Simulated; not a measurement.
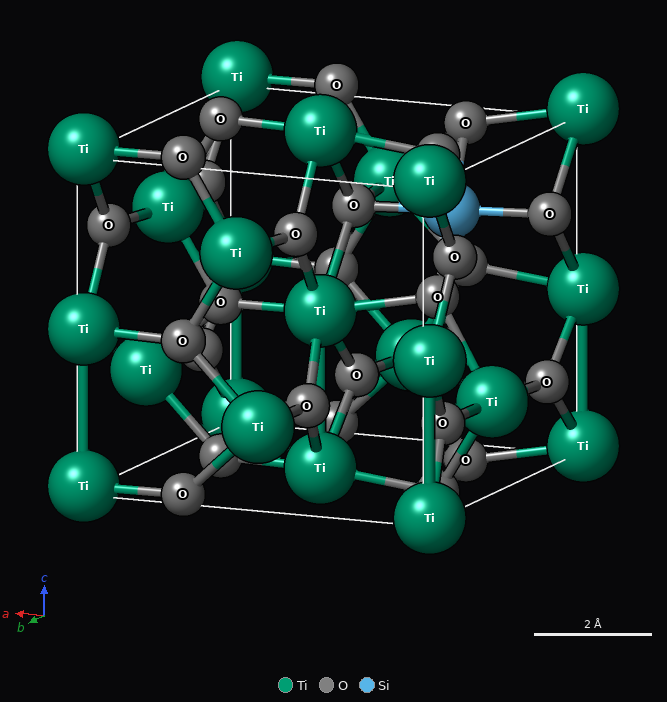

Fig. 1: The starting structure (ball-and-stick view of the cell of the calculation, seen at an oblique angle). An atom can appear more than once, as a periodic image.

## Run report: Ti8SiO16, molecular dynamics (part 1 of 3)

Ti8SiO16 (defect cell, 25 atoms in the cell), computed with DFT PBE-D3(BJ), scalar-relativistic, plane waves, PAW, PAW set soft_1, no spin polarisation.

The structure derives from an entry of the Crystallography Open Database. One setting was made poor on purpose. It belongs to a series of runs on one base structure; here: dynamics from the start.

### The input
```yaml
accuracy: low
crystal:
  lattice:
    - [-4.5922, -4.5922, 0.0]
    - [4.5922, -4.5922, 0.0]
    - [0.0, 0.0, 5.9148]
  atoms:
    - { symbol: Ti, position: [0.51041679, 0.51867351, 0.02171408] }
    - { symbol: Ti, position: [0.03255412, 0.47779583, 0.25472177] }
    - { symbol: O, position: [0.20219032, 0.44995662, -0.03463445] }
    - { symbol: O, position: [0.00106092, 0.18996215, 0.25502973] }
    - { symbol: O, position: [0.80318494, 0.50788702, 0.02704312] }
    - { symbol: O, position: [0.04103446, 0.78030249, 0.25452261] }
    - { symbol: Ti, position: [0.51039846, 0.51892417, 0.48780599] }
    - { symbol: Ti, position: [-0.04970636, 0.52039047, 0.75470351] }
    - { symbol: O, position: [0.20215591, 0.45008652, 0.54411146] }
    - { symbol: O, position: [-0.00935432, 0.19548658, 0.75467173] }
    - { symbol: O, position: [0.80314967, 0.50821555, 0.48240621] }
    - { symbol: O, position: [-0.00064315, 0.79669809, 0.75486541] }
    - { symbol: Ti, position: [-0.01074951, -0.01831657, 0.02177264] }
    - { symbol: Ti, position: [0.46716022, 0.02260267, 0.25472679] }
    - { symbol: O, position: [0.69645666, -0.00742693, 0.0270253] }
    - { symbol: O, position: [0.45872772, 0.7200693, 0.25451605] }
    - { symbol: O, position: [0.2974853, 0.05041384, -0.03463423] }
    - { symbol: O, position: [0.49862856, 0.3104623, 0.25502752] }
    - { symbol: Ti, position: [-0.01073326, -0.01856383, 0.48774145] }
    - { symbol: Ti, position: [0.54936301, -0.02000957, 0.75471117] }
    - { symbol: O, position: [0.69648855, -0.00774585, 0.48243265] }
    - { symbol: O, position: [0.50006425, 0.70377089, 0.75487155] }
    - { symbol: O, position: [0.2975136, 0.05027993, 0.54410872] }
    - { symbol: O, position: [0.50903273, 0.30490543, 0.75468046] }
    - { symbol: Si, position: [0.24983051, 0.25017639, 0.75465896] }
basis:
  ecutwfc: 150.0
kpoints:
  mp_grid: { grid: [2, 2, 2] }
hamiltonian:
  xc: pbe
  dispersion: d3bj
  pseudopotentials: { kind: paw, paw: { folder: soft_1 } }
scf:
  occupations: { method: fermi_dirac, width: 0.05 }
  lower_state_search: "off"
  max_iter: 75
md:
  timestep: 1
  n_steps: 200
  ensemble: nvt_nose_hoover
  temperature: 1500.0
  initial_velocities: maxwell_boltzmann
  seed: 321010
  nose_hoover: { tau: 50.0, chain_length: 1 }
```

Run as:
```bash
dft run input.yaml --threads 2 --pin off --max-ram 5120MiB --backend cpu --events-out ev --progress --plain --runs-dir out
```

### Output
```
Warning: md: disabling space-group detection — thermal motion breaks the input geometry's symmetry, so no spatial operation reduces the k-mesh or symmetrises the density; time reversal is kept, so that k and −k are solved as one point where they differ and the mesh holds both, and exact exchange and, on two spinor components, a DFT+U term hold to it where the run has them: on two components no moment then forms, and a state that bears one, which a typed moment (crystal.atoms[].spin; refused beside efield: under a hybrid functional) reaches, can lie lower, under hf by electronvolts; crystal.symmetry.detect: false (a key that needs symmetry detection or time reversal refuses this as the deck is read) with time_reversal: false beside it drops time reversal too
Warning: basis.ecutwfc = 150 eV is below the records' recommended 420 eV, and the density's cutoff is lower with it unless basis.ecutrho_ratio is high enough to keep the records' density cutoff: compare with a run at a higher cutoff
Engine: dft, aarch64-unknown-linux-gnu
Pseudopotentials: kind: paw
Pseudopotential: Ti, paw, valence charge 12, recommended cutoff 420 eV (normal), [file]
Pseudopotential: O, paw, valence charge 6, recommended cutoff 420 eV (normal), [file]
Pseudopotential: Si, paw, valence charge 4, recommended cutoff 420 eV (normal), [file]
Functional definition: PBE
  parameter kappa = 0.804
  parameter beta = 0.06672455060314922
  exchange = pbe_x(kappa = kappa, mu = beta*pi^2/3)
  correlation = pbe_c(beta = beta)
Crystal: 25 atoms, lattice volume = 249.466 Å³
Basis set: ecut = 150 eV, 1043 PW (Γ), exchange–correlation on 54×54×48 points (8 copies of the dense FFT grid, shifted against one another)
Bands: 123, of which v1, the nominal top of the filled ones, is band 98 counted from 1 (97 counted from 0)
Symmetry: 1 space group operations
k-points: 8
Non-local potential: Ti, projectors of the file, l = 0: 3, l = 1: 2, l = 2: 3, l = 3: 1
Non-local potential: O, projectors of the file, l = 0: 2, l = 1: 2, l = 2: 1
Non-local potential: Si, projectors of the file, l = 0: 2, l = 1: 2, l = 2: 1
PAW form: soft (Blöchl's): semilocal exchange-correlation on the pseudo side does not see the compensation charge
PAW one-centre angular grid: Ti, 590 points (default); XC on 64 Gauss nodes
PAW one-centre angular grid: O, 110 points (default); XC on 64 Gauss nodes
PAW one-centre angular grid: Si, 110 points (default); XC on 64 Gauss nodes
Initial density: superposition of atomic densities (chi_scale 0.1, normalization cell, long waves kept (reshape's long-wave potential 0.11 eV rms))
Initial wavefunctions: pseudopotential atomic-orbital guess
Functional: x = pbe(κ = 0.804, μ = 0.2195149727645171), c = pbe(β = 0.06672455060314922)
SCF iter   1: F=—  HF=-29382.377120 eV  |F-HF|=—  |Δ(HF+E_count)|=         —  Δρ=3.33e-1  dr2=1.08e2  ethr=3.10e-3  ⟨swp⟩=5.4  Hψ=3352  notcnv=0  defer=28
preconditioner: auto → Kerker (q_TF=auto, 2.621 Å⁻¹)  [metal: Δε(μ)=0.013 eV  Ē_g=12.040 eV  σ=0.050 eV  W_gap=0.07  n_scr=80 (ndim 8)  ℏωp=27.0 eV  f_vac=0.000  D(μ)=9.97/eV (n_scr^D=80)]
SCF iter   2: F=—  HF=-29341.678238 eV  |F-HF|=—  |Δ(HF+E_count)|=    4.07e1  Δρ=1.62e-1  dr2=2.32e1  ethr=3.10e-3  ⟨swp⟩=2.2  Hψ=2060  notcnv=0  defer=66
SCF iter   3: F=—  HF=-29331.068154 eV  |F-HF|=—  |Δ(HF+E_count)|=    1.06e1  Δρ=2.14e-2  dr2=1.16e0  ethr=3.10e-3  ⟨swp⟩=2.6  Hψ=1971  notcnv=0  defer=63
SCF iter   4: F=—  HF=-29330.854595 eV  |F-HF|=—  |Δ(HF+E_count)|=   2.14e-1  Δρ=4.12e-3  dr2=1.28e-1  ethr=5.90e-4  ⟨swp⟩=3.0  Hψ=1595  notcnv=0  defer=59
SCF iter   5: F=—  HF=-29330.832337 eV  |F-HF|=—  |Δ(HF+E_count)|=   2.23e-2  Δρ=1.55e-3  dr2=1.74e-2  ethr=6.55e-5  ⟨swp⟩=2.5  Hψ=1565  notcnv=0  defer=59
SCF iter   6: F=—  HF=-29330.829677 eV  |F-HF|=—  |Δ(HF+E_count)|=   2.66e-3  Δρ=4.96e-4  dr2=2.28e-3  ethr=8.87e-6  ⟨swp⟩=2.0  Hψ=1318  notcnv=0  defer=59
SCF iter   7: F=—  HF=-29330.829337 eV  |F-HF|=—  |Δ(HF+E_count)|=   3.40e-4  Δρ=1.98e-4  dr2=3.15e-4  ethr=1.16e-6  ⟨swp⟩=2.0  Hψ=1266  notcnv=0  defer=59
SCF iter   8: F=—  HF=-29330.829289 eV  |F-HF|=—  |Δ(HF+E_count)|=   4.78e-5  Δρ=6.26e-5  dr2=2.53e-5  ethr=1.61e-7  ⟨swp⟩=2.0  Hψ=1362  notcnv=0  defer=59
SCF iter   9: F=—  HF=-29330.825695 eV  |F-HF|=—  |Δ(HF+E_count)|=   3.59e-3  Δρ=1.24e-4  dr2=3.45e-5  ethr=1.29e-8  ⟨swp⟩=3.0  Hψ=2107  notcnv=0  defer=59
SCF iter  10: F=—  HF=-29330.825702 eV  |F-HF|=—  |Δ(HF+E_count)|=   6.64e-6  Δρ=8.26e-5  dr2=1.73e-5  ethr=1.29e-8  ⟨swp⟩=1.0  Hψ=925  notcnv=0  defer=59
SCF iter  11: F=—  HF=-29330.825700 eV  |F-HF|=—  |Δ(HF+E_count)|=   2.02e-6  Δρ=8.56e-6  dr2=3.88e-7  ethr=8.85e-9  ⟨swp⟩=2.0  Hψ=1231  notcnv=0  defer=59
SCF iter  12: F=—  HF=-29330.825700 eV  |F-HF|=—  |Δ(HF+E_count)|=   2.30e-8  Δρ=6.21e-6  dr2=1.14e-7  ethr=1.98e-10  ⟨swp⟩=2.0  Hψ=1296  notcnv=0  defer=59
SCF iter  13: F=-29330.825700 eV  HF=-29330.825700 eV  |F-HF|=1.37e-8  |Δ(HF+E_count)|=   8.31e-9  Δρ=2.51e-6  dr2=2.22e-8  ethr=1.28e-11  ⟨swp⟩=3.0  Hψ=2576  notcnv=0
SCF 1 converged in 13 iterations: F = -29330.825700 eV  dr2 = 2.22e-8
  greatest PAW one-centre occupation: 1.075 electrons in one spin orbital (limit 2), on the Ti atom at site 1 (counted from 0), in its partial waves of l = 1
md step     0: t =     0.00 fs  T =  1500.0 K  F+E_penalty+E_count = -29330.82569969 eV  E_kin = 4.653360 eV  conserved = -29326.17233973 eV  (13 SCF iters)
Initial density: handed on by an earlier stage of this run
Initial wavefunctions: those handed on with the density
iter 1 solved again at ethr=6.96e-5 eV; its pass at ethr=3.10e-3 eV (dr2=1.36e-1 eV) is discarded
SCF iter   1: F=—  HF=-29330.876819 eV  |F-HF|=—  |Δ(HF+E_count)|=         —  Δρ=1.34e-2  dr2=1.36e-1  ethr=6.96e-5  ⟨swp⟩=3.5  Hψ=3938  notcnv=0  defer=3
preconditioner: auto → Kerker (q_TF=auto, 2.621 Å⁻¹)  [metal: Δε(μ)=0.020 eV  Ē_g=12.520 eV  σ=0.050 eV  W_gap=0.10  n_scr=80 (ndim 8)  ℏωp=27.0 eV  f_vac=0.004  D(μ)=9.75/eV (n_scr^D=80)]
SCF iter   2: F=—  HF=-29330.857209 eV  |F-HF|=—  |Δ(HF+E_count)|=   1.96e-2  Δρ=7.00e-3  dr2=4.04e-2  ethr=6.94e-5  ⟨swp⟩=1.0  Hψ=1003  notcnv=0  defer=1
SCF iter   3: F=—  HF=-29330.852902 eV  |F-HF|=—  |Δ(HF+E_count)|=   4.31e-3  Δρ=5.23e-4  dr2=1.15e-3  ethr=2.06e-5  ⟨swp⟩=2.0  Hψ=1470  notcnv=0  defer=1
SCF iter   4: F=—  HF=-29330.852726 eV  |F-HF|=—  |Δ(HF+E_count)|=   1.76e-4  Δρ=1.14e-4  dr2=3.66e-5  ethr=5.89e-7  ⟨swp⟩=2.0  Hψ=1226  notcnv=0  defer=1
SCF iter   5: F=—  HF=-29330.849819 eV  |F-HF|=—  |Δ(HF+E_count)|=   2.91e-3  Δρ=1.27e-4  dr2=4.23e-5  ethr=1.87e-8  ⟨swp⟩=3.0  Hψ=2048  notcnv=0  defer=1
SCF iter   6: F=—  HF=-29330.849796 eV  |F-HF|=—  |Δ(HF+E_count)|=   2.23e-5  Δρ=6.10e-5  dr2=1.39e-5  ethr=1.87e-8  ⟨swp⟩=1.0  Hψ=976  notcnv=0  defer=1
SCF iter   7: F=—  HF=-29330.849807 eV  |F-HF|=—  |Δ(HF+E_count)|=   1.10e-5  Δρ=1.26e-5  dr2=9.54e-7  ethr=7.08e-9  ⟨swp⟩=2.5  Hψ=1361  notcnv=0  defer=1
SCF iter   8: F=—  HF=-29330.849807 eV  |F-HF|=—  |Δ(HF+E_count)|=   1.60e-7  Δρ=7.63e-6  dr2=2.52e-7  ethr=4.87e-10  ⟨swp⟩=2.0  Hψ=1207  notcnv=0  defer=1
SCF iter   9: F=—  HF=-29330.849807 eV  |F-HF|=—  |Δ(HF+E_count)|=   2.46e-8  Δρ=2.69e-6  dr2=3.43e-8  ethr=1.29e-10  ⟨swp⟩=2.5  Hψ=1266  notcnv=0  defer=1
SCF iter  10: F=-29330.849807 eV  HF=-29330.849807 eV  |F-HF|=1.45e-9  |Δ(HF+E_count)|=   3.49e-9  Δρ=6.10e-7  dr2=2.42e-9  ethr=1.28e-11  ⟨swp⟩=4.0  Hψ=2450  notcnv=0
SCF 2 converged in 10 iterations: F = -29330.849807 eV  dr2 = 2.42e-9
[...]
md step     1: t =     1.00 fs  T =  1507.7 K  F+E_penalty+E_count = -29330.84980707 eV  E_kin = 4.677331 eV  conserved = -29326.17247368 eV  (10 SCF iters)
[... from here on the SCF iterations and repeated set-up lines of each step are left out, up to the last step ...]
md step     2: t =     2.00 fs  T =  1513.5 K  F+E_penalty+E_count = -29330.86779971 eV  E_kin = 4.695125 eV  conserved = -29326.17265145 eV  (10 SCF iters)
md step     3: t =     3.00 fs  T =  1516.6 K  F+E_penalty+E_count = -29330.87786701 eV  E_kin = 4.704971 eV  conserved = -29326.17281792 eV  (10 SCF iters)
md step     4: t =     4.00 fs  T =  1516.8 K  F+E_penalty+E_count = -29330.87845831 eV  E_kin = 4.705329 eV  conserved = -29326.17295714 eV  (10 SCF iters)
md step     5: t =     5.00 fs  T =  1513.5 K  F+E_penalty+E_count = -29330.86852910 eV  E_kin = 4.695129 eV  conserved = -29326.17309184 eV  (6 SCF iters)
md step     6: t =     6.00 fs  T =  1506.5 K  F+E_penalty+E_count = -29330.84736816 eV  E_kin = 4.673660 eV  conserved = -29326.17323174 eV  (5 SCF iters)
md step     7: t =     7.00 fs  T =  1495.9 K  F+E_penalty+E_count = -29330.81451106 eV  E_kin = 4.640503 eV  conserved = -29326.17334960 eV  (5 SCF iters)
md step     8: t =     8.00 fs  T =  1481.5 K  F+E_penalty+E_count = -29330.77005756 eV  E_kin = 4.595820 eV  conserved = -29326.17341028 eV  (6 SCF iters)
md step     9: t =     9.00 fs  T =  1463.7 K  F+E_penalty+E_count = -29330.71508871 eV  E_kin = 4.540732 eV  conserved = -29326.17340809 eV  (5 SCF iters)
md step    10: t =    10.00 fs  T =  1443.3 K  F+E_penalty+E_count = -29330.65176531 eV  E_kin = 4.477425 eV  conserved = -29326.17336004 eV  (9 SCF iters)
md step    11: t =    11.00 fs  T =  1421.2 K  F+E_penalty+E_count = -29330.58316420 eV  E_kin = 4.409009 eV  conserved = -29326.17327889 eV  (5 SCF iters)
md step    12: t =    12.00 fs  T =  1398.8 K  F+E_penalty+E_count = -29330.51309991 eV  E_kin = 4.339343 eV  conserved = -29326.17316622 eV  (4 SCF iters)
md step    13: t =    13.00 fs  T =  1377.4 K  F+E_penalty+E_count = -29330.44604877 eV  E_kin = 4.272960 eV  conserved = -29326.17301190 eV  (5 SCF iters)
md step    14: t =    14.00 fs  T =  1358.7 K  F+E_penalty+E_count = -29330.38714274 eV  E_kin = 4.215037 eV  conserved = -29326.17281150 eV  (5 SCF iters)
md step    15: t =    15.00 fs  T =  1344.6 K  F+E_penalty+E_count = -29330.34196287 eV  E_kin = 4.171145 eV  conserved = -29326.17261232 eV  (5 SCF iters)
md step    16: t =    16.00 fs  T =  1336.6 K  F+E_penalty+E_count = -29330.31573062 eV  E_kin = 4.146442 eV  conserved = -29326.17250547 eV  (5 SCF iters)
md step    17: t =    17.00 fs  T =  1335.9 K  F+E_penalty+E_count = -29330.31199729 eV  E_kin = 4.144423 eV  conserved = -29326.17256875 eV  (5 SCF iters)
md step    18: t =    18.00 fs  T =  1342.8 K  F+E_penalty+E_count = -29330.33148979 eV  E_kin = 4.165796 eV  conserved = -29326.17283169 eV  (5 SCF iters)
md step    19: t =    19.00 fs  T =  1356.5 K  F+E_penalty+E_count = -29330.37167886 eV  E_kin = 4.208069 eV  conserved = -29326.17325600 eV  (4 SCF iters)
md step    20: t =    20.00 fs  T =  1375.2 K  F+E_penalty+E_count = -29330.42736398 eV  E_kin = 4.266137 eV  conserved = -29326.17373596 eV  (9 SCF iters)
md step    21: t =    21.00 fs  T =  1397.0 K  F+E_penalty+E_count = -29330.49223222 eV  E_kin = 4.333797 eV  conserved = -29326.17413332 eV  (5 SCF iters)
md step    22: t =    22.00 fs  T =  1420.2 K  F+E_penalty+E_count = -29330.56084655 eV  E_kin = 4.405683 eV  conserved = -29326.17434292 eV  (5 SCF iters)
md step    23: t =    23.00 fs  T =  1443.7 K  F+E_penalty+E_count = -29330.63016586 eV  E_kin = 4.478728 eV  conserved = -29326.17434612 eV  (5 SCF iters)
md step    24: t =    24.00 fs  T =  1467.5 K  F+E_penalty+E_count = -29330.69985772 eV  E_kin = 4.552474 eV  conserved = -29326.17421643 eV  (5 SCF iters)
md step    25: t =    25.00 fs  T =  1491.9 K  F+E_penalty+E_count = -29330.77132446 eV  E_kin = 4.628153 eV  conserved = -29326.17407321 eV  (4 SCF iters)
md step    26: t =    26.00 fs  T =  1517.3 K  F+E_penalty+E_count = -29330.84605846 eV  E_kin = 4.707097 eV  conserved = -29326.17402102 eV  (4 SCF iters)
md step    27: t =    27.00 fs  T =  1543.8 K  F+E_penalty+E_count = -29330.92420667 eV  E_kin = 4.789348 eV  conserved = -29326.17410357 eV  (4 SCF iters)
md step    28: t =    28.00 fs  T =  1570.8 K  F+E_penalty+E_count = -29331.00398108 eV  E_kin = 4.873074 eV  conserved = -29326.17429633 eV  (4 SCF iters)
md step    29: t =    29.00 fs  T =  1597.2 K  F+E_penalty+E_count = -29331.08204654 eV  E_kin = 4.954940 eV  conserved = -29326.17452632 eV  (5 SCF iters)
md step    30: t =    30.00 fs  T =  1621.8 K  F+E_penalty+E_count = -29331.15454617 eV  E_kin = 5.031089 eV  conserved = -29326.17471351 eV  (9 SCF iters)
md step    31: t =    31.00 fs  T =  1643.4 K  F+E_penalty+E_count = -29331.21827498 eV  E_kin = 5.098299 eV  conserved = -29326.17479712 eV  (5 SCF iters)
md step    32: t =    32.00 fs  T =  1661.7 K  F+E_penalty+E_count = -29331.27162599 eV  E_kin = 5.154922 eV  conserved = -29326.17474111 eV  (4 SCF iters)
md step    33: t =    33.00 fs  T =  1676.7 K  F+E_penalty+E_count = -29331.31513533 eV  E_kin = 5.201437 eV  conserved = -29326.17453925 eV  (4 SCF iters)
md step    34: t =    34.00 fs  T =  1689.3 K  F+E_penalty+E_count = -29331.35158682 eV  E_kin = 5.240553 eV  conserved = -29326.17421043 eV  (5 SCF iters)
md step    35: t =    35.00 fs  T =  1701.0 K  F+E_penalty+E_count = -29331.38573394 eV  E_kin = 5.276940 eV  conserved = -29326.17379201 eV  (4 SCF iters)
md step    36: t =    36.00 fs  T =  1713.8 K  F+E_penalty+E_count = -29331.42373622 eV  E_kin = 5.316668 eV  conserved = -29326.17333413 eV  (4 SCF iters)
md step    37: t =    37.00 fs  T =  1729.8 K  F+E_penalty+E_count = -29331.47237594 eV  E_kin = 5.366404 eV  conserved = -29326.17290479 eV  (4 SCF iters)
md step    38: t =    38.00 fs  T =  1751.1 K  F+E_penalty+E_count = -29331.53806921 eV  E_kin = 5.432429 eV  conserved = -29326.17258271 eV  (4 SCF iters)
md step    39: t =    39.00 fs  T =  1779.2 K  F+E_penalty+E_count = -29331.62573232 eV  E_kin = 5.519509 eV  conserved = -29326.17244021 eV  (5 SCF iters)
md step    40: t =    40.00 fs  T =  1814.7 K  F+E_penalty+E_count = -29331.73766459 eV  E_kin = 5.629776 eV  conserved = -29326.17253251 eV  (9 SCF iters)
md step    41: t =    41.00 fs  T =  1857.3 K  F+E_penalty+E_count = -29331.87268284 eV  E_kin = 5.761880 eV  conserved = -29326.17288064 eV  (4 SCF iters)
md step    42: t =    42.00 fs  T =  1905.3 K  F+E_penalty+E_count = -29332.02580661 eV  E_kin = 5.910689 eV  conserved = -29326.17345005 eV  (4 SCF iters)
md step    43: t =    43.00 fs  T =  1955.9 K  F+E_penalty+E_count = -29332.18877607 eV  E_kin = 6.067820 eV  conserved = -29326.17414861 eV  (4 SCF iters)
md step    44: t =    44.00 fs  T =  2006.0 K  F+E_penalty+E_count = -29332.35142644 eV  E_kin = 6.223000 eV  conserved = -29326.17485096 eV  (4 SCF iters)
md step    45: t =    45.00 fs  T =  2052.1 K  F+E_penalty+E_count = -29332.50359138 eV  E_kin = 6.365953 eV  conserved = -29326.17543378 eV  (5 SCF iters)
md step    46: t =    46.00 fs  T =  2091.5 K  F+E_penalty+E_count = -29332.63707302 eV  E_kin = 6.488375 eV  conserved = -29326.17579285 eV  (5 SCF iters)
md step    47: t =    47.00 fs  T =  2122.8 K  F+E_penalty+E_count = -29332.74724862 eV  E_kin = 6.585533 eV  conserved = -29326.17586860 eV  (4 SCF iters)
md step    48: t =    48.00 fs  T =  2145.9 K  F+E_penalty+E_count = -29332.83390011 eV  E_kin = 6.657076 eV  conserved = -29326.17567352 eV  (5 SCF iters)
md step    49: t =    49.00 fs  T =  2161.9 K  F+E_penalty+E_count = -29332.90099591 eV  E_kin = 6.706816 eV  conserved = -29326.17528780 eV  (5 SCF iters)
md step    50: t =    50.00 fs  T =  2173.1 K  F+E_penalty+E_count = -29332.95551413 eV  E_kin = 6.741564 eV  conserved = -29326.17483285 eV  (10 SCF iters)
md step    51: t =    51.00 fs  T =  2182.1 K  F+E_penalty+E_count = -29333.00565043 eV  E_kin = 6.769342 eV  conserved = -29326.17444731 eV  (5 SCF iters)
md step    52: t =    52.00 fs  T =  2191.1 K  F+E_penalty+E_count = -29333.05877101 eV  E_kin = 6.797340 eV  conserved = -29326.17426537 eV  (4 SCF iters)
md step    53: t =    53.00 fs  T =  2201.6 K  F+E_penalty+E_count = -29333.11947213 eV  E_kin = 6.829991 eV  conserved = -29326.17438384 eV  (4 SCF iters)
md step    54: t =    54.00 fs  T =  2213.8 K  F+E_penalty+E_count = -29333.18820219 eV  E_kin = 6.867644 eV  conserved = -29326.17482179 eV  (5 SCF iters)
md step    55: t =    55.00 fs  T =  2226.2 K  F+E_penalty+E_count = -29333.26089656 eV  E_kin = 6.906215 eV  conserved = -29326.17551355 eV  (5 SCF iters)
md step    56: t =    56.00 fs  T =  2236.5 K  F+E_penalty+E_count = -29333.32983678 eV  E_kin = 6.938061 eV  conserved = -29326.17632505 eV  (5 SCF iters)
md step    57: t =    57.00 fs  T =  2241.6 K  F+E_penalty+E_count = -29333.38552744 eV  E_kin = 6.953850 eV  conserved = -29326.17709347 eV  (5 SCF iters)
```

The PBE-D3(BJ) dynamics run behind this (25 atoms in its input) took 9.3 min of wall time on 2 threads of Arm Neoverse N1, with a peak memory of 0.46 GiB. The host was shared, and the program was a development build.
